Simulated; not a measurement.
# ZrSe₂: anisotropic transport of electrons

ZrSe₂ in the trigonal space group P3̄m1; a = 3.798 Å and c = 6.192 Å. The plot compares the c axis with directions perpendicular to it, at 300 K. The bands were computed in the unnamed code with r²SCAN and spin–orbit coupling on 18 × 18 × 8 k-points. The Boltzmann equation is solved for rigid bands with a constant relaxation time τ. The cell is the measured one.

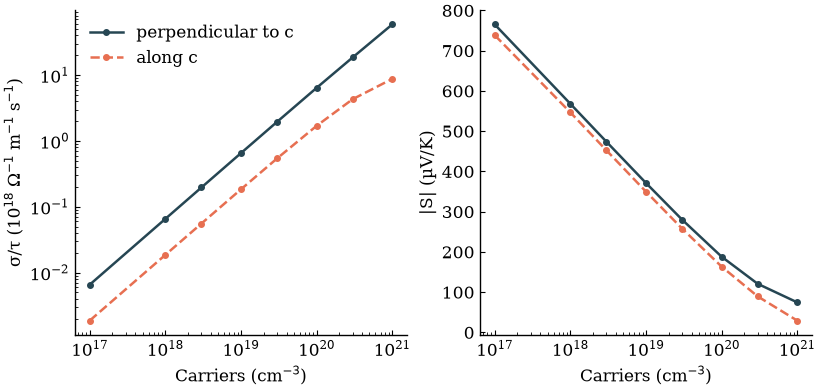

At 10²⁰ electrons per cm³ σ/τ is 3.8 times as large perpendicular to c as along it, while |S| differs by 25 µV/K (188 perpendicular to c, 164 along it). The ratio is that of σ/τ; a relaxation time that depends on direction would change it.

Measured cost of this study's runs, whether or not they are used above (unnamed code, ZrSe2, 3 atoms, k-mesh 12×12×6, cutoff 500 eV), all on 4 threads of AMD EPYC 9R14 (Zen 4), shared host:

| run | level | dense mesh | wall time |
| --- | --- | --- | --- |
| SCF | r2SCAN | – | 3.7 s |
| SCF, dense-mesh levels and bands, from a saved state | r2SCAN | 18×18×8 | 7.2 s |
| SCF and states at listed k-points, from a saved state | r2SCAN | – | 5 s |
| SCF | r2SCAN, spin-orbit | – | 22 s |
| SCF, dense-mesh levels and bands, from a saved state | r2SCAN, spin-orbit | 18×18×8 | 79 s |
| SCF and states at listed k-points, from a saved state | r2SCAN, spin-orbit | – | 48 s |
